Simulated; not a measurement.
# CrClO: the cost of one run

Method: DFT r²SCAN, scalar-relativistic, plane waves, PAW (the target; the first runs use scalar-relativistic PBE).

1 further run of the same task is left out (it didn't finish). Runs told in other sessions of the task aren't counted.

### 1 The starting structure

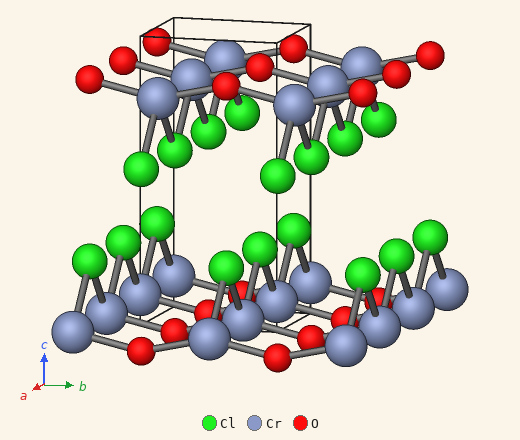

The starting structure, seen slightly off an axis (chlorine green, chromium light blue, oxygen red). 3×2×1 cells are drawn. Atoms on the faces are drawn again on the opposite ones.

Structure file:

```
Cl Cr O
1.0
     3.19008    0.00000    0.00000
     0.00000    3.86656    0.00000
     0.00000    0.00000    7.95246
Cl Cr O
2 2 2
Direct
  0.00000 0.50000 0.68142
  0.50000 0.00000 0.31858
  0.00000 0.00000 0.10604
  0.50000 0.50000 0.89396
  0.50000 0.00000 0.94782
  0.00000 0.50000 0.05218
```

Starting moments: Cr 3.00 μB.

### 2 Relaxing cell and atoms (PBE, 6×6×4 mesh)

input.yaml

```yaml
crystal:
  lattice:
    - [3.19007562, 0.0, 0.0]
    - [0.0, 3.86656054, 0.0]
    - [0.0, 0.0, 7.95246044]
  atoms:
    - { symbol: Cl, position: [0.0, 0.5, 0.68142194] }
    - { symbol: Cl, position: [0.5, 0.0, 0.31857806] }
    - { symbol: Cr, position: [0.0, 0.0, 0.10604032], spin: 3.0 }
    - { symbol: Cr, position: [0.5, 0.5, 0.89395968], spin: 3.0 }
    - { symbol: O, position: [0.5, 0.0, 0.9478179] }
    - { symbol: O, position: [0.0, 0.5, 0.0521821] }
basis:
  ecutwfc: 420
  ecutrho_ratio: 4
kpoints:
  mp_grid: { grid: [6, 6, 4] }
hamiltonian:
  xc: pbe
scf:
  occupations: { method: gaussian, width: 0.05 }
output:
  forces: true
  stress: true
  eigenvalues: true
  populations: true
magnetization:
  spin_polarized: true
relax:
  f_tol: 0.03
  max_steps: 60
  cell: { stress_tol: 0.3 }
```

Run with:

```bash
dft run input.yaml --threads 4 --pin off --max-ram 7168MiB --backend cpu --events-out ev --progress --plain --runs-dir out
```

Q: Estimate wall time and peak memory on 4 threads of Arm Neoverse V2, shared host.

About 46 s, with a peak of 0.62 GiB.
